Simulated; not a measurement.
## Geometry relaxation, with input and output: C₂H₁₀B₂

- system: C₂H₁₀B₂
- method: RKS PBE0-D4/def2-SVP

The geometry: GFN2-xTB start. Figures and captions count atoms from 1; the log counts them from 0 in places.

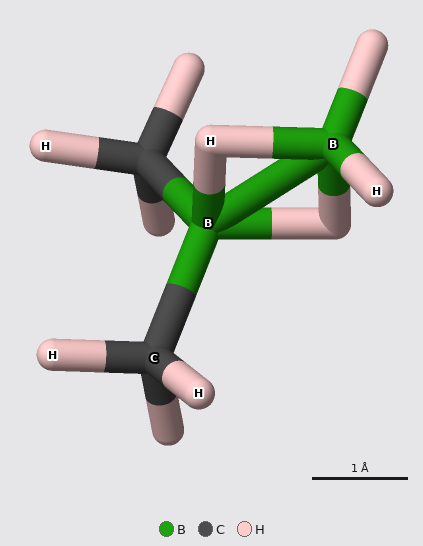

Fig. 1: The input geometry (stick view, seen at a tilt).

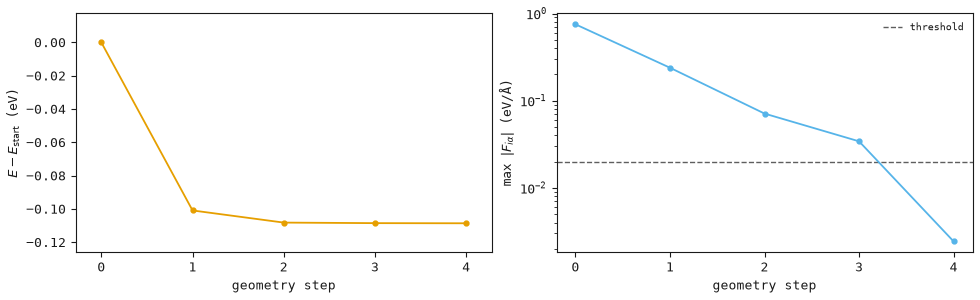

Fig. 2: Progress of the relaxation, step by step (the first geometry is step 0 here and step 1 in the log).

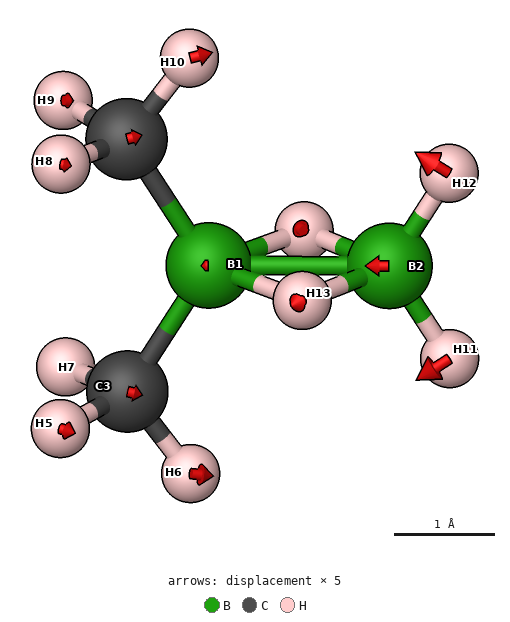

Fig. 3: The starting structure with the displacements as red arrows, magnified 5 times (ball-and-stick view, seen at a tilt). The two geometries are laid on each other by the best rigid fit. After 4 geometry steps the energy has fallen by 0.109 eV. The largest force component goes from 0.75 to 0.0024 eV/Å. The largest move after the best rigid fit is that of H12, 0.085 Å. Largest moves by element: H 0.085 Å, B 0.051 Å, C 0.034 Å. Among the contacts that change: B1–B2 1.825 → 1.791 Å, B2–H11 1.175 → 1.206 Å, B1–H13 1.354 → 1.372 Å, B1–C3 1.600 → 1.582 Å. Among the angles that change: H13–B2–H14 95.4° → 99.3°, H11–B2–H12 118.0° → 121.8°, C3–B1–C4 117.8° → 121.2°. (Atoms are counted from 1 in the order of the input.)

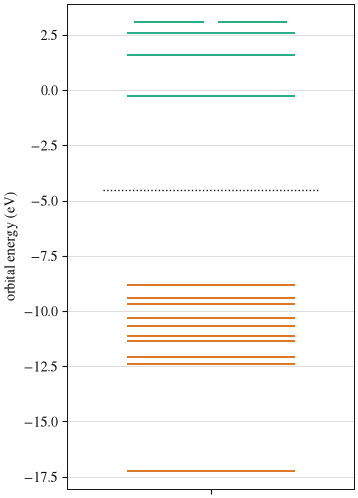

Fig. 4: Orbital energies near the frontier; the dotted line parts filled from empty levels, and levels within 0.02 eV of each other stand side by side. Highest filled −8.81 eV, lowest empty −0.25 eV, 8.56 eV apart.

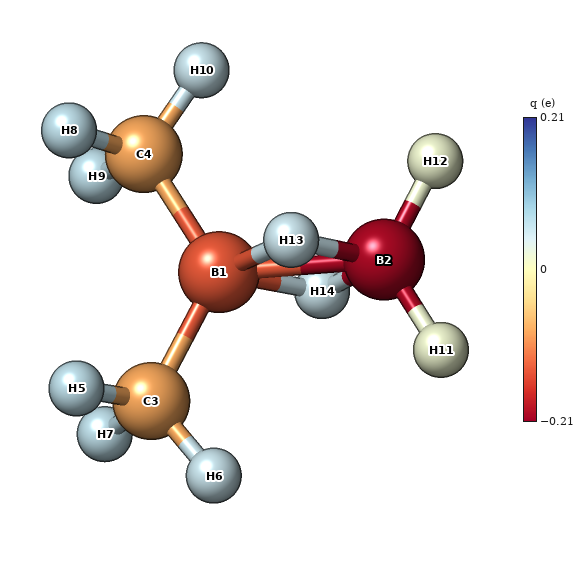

Fig. 5: Mulliken charges, as the colour of each atom (ball-and-stick view, seen at a tilt; atoms are numbered from 1 in the order of the input). By element: B −0.20 to −0.14, C −0.08 and H +0.02 to +0.06 e.

These pictures come from the run below.

## Input file
```yaml
crystal:
  periodic: [false, false, false]
  atoms:
    - {symbol: B, position_ang: [0.032100, -0.026300, 0.022250]}
    - {symbol: B, position_ang: [-1.186460, 1.026960, -0.836840]}
    - {symbol: C, position_ang: [-0.207590, -0.503930, 1.530090]}
    - {symbol: C, position_ang: [1.371530, -0.505930, -0.708760]}
    - {symbol: H, position_ang: [-0.206120, -1.590130, 1.610070]}
    - {symbol: H, position_ang: [-1.150460, -0.152620, 1.943550]}
    - {symbol: H, position_ang: [0.583940, -0.150080, 2.189760]}
    - {symbol: H, position_ang: [1.436610, -1.592120, -0.751040]}
    - {symbol: H, position_ang: [2.259710, -0.170190, -0.174230]}
    - {symbol: H, position_ang: [1.454040, -0.139270, -1.729900]}
    - {symbol: H, position_ang: [-2.168800, 1.378650, -0.297400]}
    - {symbol: H, position_ang: [-1.009420, 1.377550, -1.943500]}
    - {symbol: H, position_ang: [-1.057960, -0.256480, -0.746550]}
    - {symbol: H, position_ang: [-0.151120, 1.303900, -0.107510]}
basis:
  gaussian: {orbitals: def2-SVP}
hamiltonian: {xc: pbe0, dispersion: d4}
scf: {omitted_lower_state_checks: [starts]}
output: {orbitals: {seedname: orbitals}}
relax: {f_tol: 0.02, max_steps: 100}
```

Command:
```bash
dft run in.yaml --threads 2 --pin off --events-out ev --progress --plain --max-ram 4352MiB
```

## The program's output
```
Functional definition: PBE0
  name "PBE0"
  cite "Adamo & Barone, J. Chem. Phys. 110, 6158 (1999) doi:10.1063/1.478522"
  cite "Perdew, Burke & Ernzerhof, Phys. Rev. Lett. 77, 3865 (1996) doi:10.1103/PhysRevLett.77.3865"
  parent pbe
  parameter a = 0.25
  parameter kappa = 0.804
  parameter beta = 0.06672455060314922
  exchange = (1 - a)*pbe_x(kappa = kappa, mu = beta*pi^2/3) + a*exact_x
  correlation = pbe_c(beta = beta)
these checks for a lower state are left out or cut short: starts
1206 factors; integrals over basis functions are off by at most 3.9e-4 eV
mean field evaluation 1: about -3575.3027 eV, gradient 5.3e1 eV
mean field evaluation 2: about -3575.0336 eV, gradient 5.3e1 eV
mean field evaluation 4: about -3582.4562 eV, gradient 1.4e0 eV
mean field evaluation 8: about -3582.4599 eV, gradient 7.8e-3 eV
mean field -3582.45985211 eV, -131.6529712866 hartree, gradient 2.8e-5 eV, S^2 0.000000; 0 other end points of the search recorded, 0 dependent functions left out
the calculation of the forces begins
reference -3582.45988026 eV, -131.6529723209 hartree; 16, 16 occupied and 90, 90 virtual orbitals, 1206 factors
relax step   1: F+E_penalty+E_count = -3582.64477571 eV  Δ(F+E_penalty+E_count) = +0.000e0 eV  max|allowed force component| = 7.518e-1 eV/Å  Δτ_max = 0.0000 Å  (21 SCF iters, accepted)
these checks for a lower state are left out or cut short: starts, cluster_reference, orbital_swaps, neighbouring_geometries, increment
1206 factors; integrals over basis functions are off by at most 4.0e-4 eV
mean field evaluation 16: about -3582.5592 eV, gradient 4.6e-2 eV
mean field -3582.55918745 eV, -131.6566217930 hartree, gradient 4.4e-5 eV, S^2 0.000000; 0 other end points of the search recorded, 0 dependent functions left out
the calculation of the forces begins
reference -3582.55921552 eV, -131.6566228244 hartree; 16, 16 occupied and 90, 90 virtual orbitals, 1206 factors
relax step   2: F+E_penalty+E_count = -3582.74567649 eV  Δ(F+E_penalty+E_count) = -1.009e-1 eV  max|allowed force component| = 2.387e-1 eV/Å  Δτ_max = 0.0872 Å  (22 SCF iters, accepted)
these checks for a lower state are left out or cut short: starts, cluster_reference, orbital_swaps, neighbouring_geometries, increment
1206 factors; integrals over basis functions are off by at most 4.1e-4 eV
mean field -3582.56630074 eV, -131.6568832015 hartree, gradient 3.8e-5 eV, S^2 0.000000; 0 other end points of the search recorded, 0 dependent functions left out
the calculation of the forces begins
reference -3582.56632878 eV, -131.6568842321 hartree; 16, 16 occupied and 90, 90 virtual orbitals, 1206 factors
relax step   3: F+E_penalty+E_count = -3582.75297366 eV  Δ(F+E_penalty+E_count) = -7.297e-3 eV  max|allowed force component| = 7.115e-2 eV/Å  Δτ_max = 0.0195 Å  (23 SCF iters, accepted)
these checks for a lower state are left out or cut short: starts, cluster_reference, orbital_swaps, neighbouring_geometries, increment
1206 factors; integrals over basis functions are off by at most 4.1e-4 eV
mean field -3582.56663119 eV, -131.6568953454 hartree, gradient 9.1e-6 eV, S^2 0.000000; 0 other end points of the search recorded, 0 dependent functions left out
the calculation of the forces begins
reference -3582.56665924 eV, -131.6568963763 hartree; 16, 16 occupied and 90, 90 virtual orbitals, 1206 factors
relax step   4: F+E_penalty+E_count = -3582.75329893 eV  Δ(F+E_penalty+E_count) = -3.253e-4 eV  max|allowed force component| = 3.419e-2 eV/Å  Δτ_max = 0.0045 Å  (21 SCF iters, accepted)
these checks for a lower state are left out or cut short: starts, cluster_reference, orbital_swaps, neighbouring_geometries, increment
1206 factors; integrals over basis functions are off by at most 4.1e-4 eV
mean field evaluation 32: about -3582.5667 eV, gradient 9.4e-5 eV
mean field -3582.56672641 eV, -131.6568988445 hartree, gradient 7.3e-6 eV, S^2 0.000000; 0 other end points of the search recorded, 0 dependent functions left out
the calculation of the forces begins
reference -3582.56675447 eV, -131.6568998757 hartree; 16, 16 occupied and 90, 90 virtual orbitals, 1206 factors
relax step   5: F+E_penalty+E_count = -3582.75338435 eV  Δ(F+E_penalty+E_count) = -8.541e-5 eV  max|allowed force component| = 2.434e-3 eV/Å  Δτ_max = 0.0046 Å  (21 SCF iters, accepted)
these checks for a lower state are left out or cut short: starts
1206 factors; integrals over basis functions are off by at most 4.1e-4 eV
mean field -3582.56672641 eV, -131.6568988445 hartree, gradient 7.3e-6 eV, S^2 0.000000; 0 other end points of the search recorded, 0 dependent functions left out
the calculation of the forces begins
reference -3582.56675447 eV, -131.6568998757 hartree; 16, 16 occupied and 90, 90 virtual orbitals, 1206 factors
Total energy: -3582.75341241 eV, -131.6637594285 hartree
Atom 0 at     0.042633    -0.037170     0.030066 Å, force     0.002319    -0.001907     0.001669 eV/Å
Atom 1 at    -1.152693     0.996098    -0.813390 Å, force    -0.002434     0.001803    -0.001813 eV/Å
Atom 2 at    -0.233981    -0.484773     1.521906 Å, force    -0.000415     0.000579     0.000563 eV/Å
Atom 3 at     1.355541    -0.484741    -0.730466 Å, force     0.000340     0.000495    -0.000619 eV/Å
Atom 4 at    -0.238175    -1.585413     1.592379 Å, force    -0.000127     0.000297    -0.000294 eV/Å
Atom 5 at    -1.181981    -0.112167     1.935717 Å, force     0.000666     0.000232    -0.000520 eV/Å
Atom 6 at     0.584090    -0.141612     2.177277 Å, force    -0.000031    -0.000882    -0.000590 eV/Å
Atom 7 at     1.416907    -1.585468    -0.763430 Å, force    -0.000063     0.000455     0.000373 eV/Å
Atom 8 at     2.247434    -0.147331    -0.176275 Å, force    -0.000449    -0.000346     0.000030 eV/Å
Atom 9 at     1.430417    -0.107506    -1.760449 Å, force    -0.000404    -0.000003     0.000668 eV/Å
Atom 10 at    -2.151505     1.333858    -0.228438 Å, force    -0.000179     0.000054    -0.000342 eV/Å
Atom 11 at    -0.936082     1.334592    -1.950218 Å, force    -0.000365     0.000045    -0.000081 eV/Å
Atom 12 at    -1.057873    -0.298016    -0.746990 Å, force    -0.000302    -0.001942    -0.000109 eV/Å
Atom 13 at    -0.124732     1.319659    -0.087701 Å, force     0.001444     0.001120     0.001064 eV/Å
Dipole moment:     0.146928    -0.126786     0.103661 e Å
Checks for a lower state left out: starts
```

## Trajectory as extended XYZ (Å, eV, eV/Å), 5 frames, from step=1 to step=5
```
14
Properties=species:S:1:pos:R:3:forces:R:3 step=1 energy=-3582.64478
B     0.0321   -0.0263    0.0222    0.3817  -0.3753   0.2785
B    -1.1865    1.0270   -0.8368    0.6520  -0.5330   0.4658
C    -0.2076   -0.5039    1.5301   -0.3413   0.4617  -0.6485
C     1.3715   -0.5059   -0.7088   -0.7095   0.4822  -0.1110
H    -0.2061   -1.5901    1.6101    0.0564  -0.4608  -0.0979
H    -1.1505   -0.1526    1.9436   -0.3986   0.1455   0.1989
H     0.5839   -0.1501    2.1898    0.4031   0.1769   0.1603
H     1.4366   -1.5921   -0.7510   -0.0807  -0.4699   0.0769
H     2.2597   -0.1702   -0.1742    0.2772   0.1699   0.3278
H     1.4540   -0.1393   -1.7299    0.0560   0.1444  -0.4325
H    -2.1688    1.3786   -0.2974   -0.5837   0.1007   0.5785
H    -1.0094    1.3776   -1.9435    0.3506   0.1058  -0.7518
H    -1.0580   -0.2565   -0.7466   -0.2536  -0.4010  -0.1784
H    -0.1511    1.3039   -0.1075    0.1904   0.4529   0.1334
14
Properties=species:S:1:pos:R:3:forces:R:3 step=2 energy=-3582.74568
B     0.0463   -0.0401    0.0325    0.0254  -0.0451   0.0199
B    -1.1477    0.9927   -0.8098    0.1484  -0.1047   0.1068
C    -0.2454   -0.4822    1.5304    0.0896   0.0487  -0.2387
C     1.3592   -0.4834   -0.7445   -0.1887   0.0535   0.1631
H    -0.2435   -1.5788    1.6021    0.0207  -0.1318   0.0356
H    -1.1964   -0.1176    1.9397   -0.0557   0.0466  -0.0356
H     0.5625   -0.1273    2.1858    0.1003   0.0087   0.0893
H     1.4178   -1.5802   -0.7804    0.0382  -0.1341   0.0074
H     2.2485   -0.1435   -0.1950    0.1167   0.0077   0.0634
H     1.4333   -0.1067   -1.7729   -0.0529   0.0455  -0.0386
H    -2.1390    1.3318   -0.2306   -0.1660   0.0457   0.1167
H    -0.9351    1.3323   -1.9378    0.0552   0.0466  -0.1970
H    -1.0471   -0.3038   -0.7392   -0.0703   0.0220  -0.0498
H    -0.1132    1.3068   -0.0804   -0.0610   0.0907  -0.0423
14
Properties=species:S:1:pos:R:3:forces:R:3 step=3 energy=-3582.75297
B     0.0415   -0.0364    0.0292    0.0683  -0.0712   0.0486
B    -1.1520    0.9963   -0.8128    0.0236  -0.0109   0.0168
C    -0.2349   -0.4850    1.5226   -0.0048   0.0260  -0.0468
C     1.3556   -0.4857   -0.7318   -0.0444   0.0259   0.0110
H    -0.2339   -1.5854    1.5941    0.0036  -0.0022   0.0066
H    -1.1862   -0.1156    1.9316    0.0004  -0.0040   0.0092
H     0.5793   -0.1341    2.1786    0.0022  -0.0089   0.0039
H     1.4155   -1.5863   -0.7658    0.0076  -0.0024   0.0022
H     2.2472   -0.1468   -0.1784    0.0045  -0.0079   0.0002
H     1.4278   -0.1070   -1.7614    0.0082  -0.0044  -0.0030
H    -2.1494    1.3343   -0.2263   -0.0069   0.0035  -0.0013
H    -0.9340    1.3351   -1.9489   -0.0033   0.0033  -0.0061
H    -1.0558   -0.2998   -0.7454   -0.0236   0.0240  -0.0170
H    -0.1205    1.3163   -0.0852   -0.0356   0.0291  -0.0244
14
Properties=species:S:1:pos:R:3:forces:R:3 step=4 energy=-3582.75330
B     0.0418   -0.0368    0.0294    0.0332  -0.0342   0.0235
B    -1.1525    0.9965   -0.8132    0.0044  -0.0008   0.0029
C    -0.2342   -0.4850    1.5219   -0.0061   0.0126  -0.0131
C     1.3553   -0.4854   -0.7308   -0.0145   0.0117  -0.0016
H    -0.2348   -1.5856    1.5933    0.0004   0.0012   0.0014
H    -1.1840   -0.1145    1.9337    0.0036  -0.0037   0.0032
H     0.5820   -0.1375    2.1774   -0.0009  -0.0043  -0.0004
H     1.4161   -1.5861   -0.7640    0.0019   0.0014   0.0007
H     2.2471   -0.1475   -0.1766   -0.0005  -0.0033  -0.0010
H     1.4294   -0.1075   -1.7607    0.0040  -0.0037   0.0020
H    -2.1509    1.3345   -0.2273    0.0024  -0.0002  -0.0040
H    -0.9352    1.3354   -1.9499   -0.0029  -0.0003   0.0036
H    -1.0572   -0.2985   -0.7465   -0.0114   0.0078  -0.0082
H    -0.1230    1.3181   -0.0867   -0.0136   0.0157  -0.0091
14
Properties=species:S:1:pos:R:3:forces:R:3 step=5 energy=-3582.75338
B     0.0426   -0.0372    0.0301    0.0023  -0.0019   0.0017
B    -1.1527    0.9961   -0.8134   -0.0024   0.0018  -0.0018
C    -0.2340   -0.4848    1.5219   -0.0004   0.0006   0.0006
C     1.3555   -0.4847   -0.7305    0.0003   0.0005  -0.0006
H    -0.2382   -1.5854    1.5924   -0.0001   0.0003  -0.0003
H    -1.1820   -0.1122    1.9357    0.0007   0.0002  -0.0005
H     0.5841   -0.1416    2.1773    0.0000  -0.0009  -0.0006
H     1.4169   -1.5855   -0.7634   -0.0001   0.0005   0.0004
H     2.2474   -0.1473   -0.1763   -0.0004  -0.0003   0.0000
H     1.4304   -0.1075   -1.7604   -0.0004   0.0000   0.0007
H    -2.1515    1.3339   -0.2284   -0.0002   0.0001  -0.0003
H    -0.9361    1.3346   -1.9502   -0.0004   0.0000  -0.0001
H    -1.0579   -0.2980   -0.7470   -0.0003  -0.0019  -0.0001
H    -0.1247    1.3197   -0.0877    0.0014   0.0011   0.0011
```

## Summary

```json
{"quantity": "outcome", "value": "converged"}
{"quantity": "total energy", "value": "−3582.7534 eV"}
{"quantity": "mean-field energy", "value": "−3582.5668 eV"}
{"quantity": "dispersion energy", "value": "−0.1867 eV"}
{"quantity": "SCF solution under orbital rotations", "value": "stable"}
{"quantity": "HOMO", "value": "−8.81 eV"}
{"quantity": "LUMO", "value": "−0.25 eV"}
{"quantity": "largest force (length of the vector) at the end", "value": "0.004 eV/Å"}
{"quantity": "dipole moment", "value": "1.06 D"}
{"quantity": "hardware", "value": "2 threads of Arm Neoverse V1, 23 GiB of memory available, shared host"}
{"quantity": "wall time", "value": "15 s (CPU time 27 s)"}
{"quantity": "peak memory", "value": "0.21 GiB"}
```
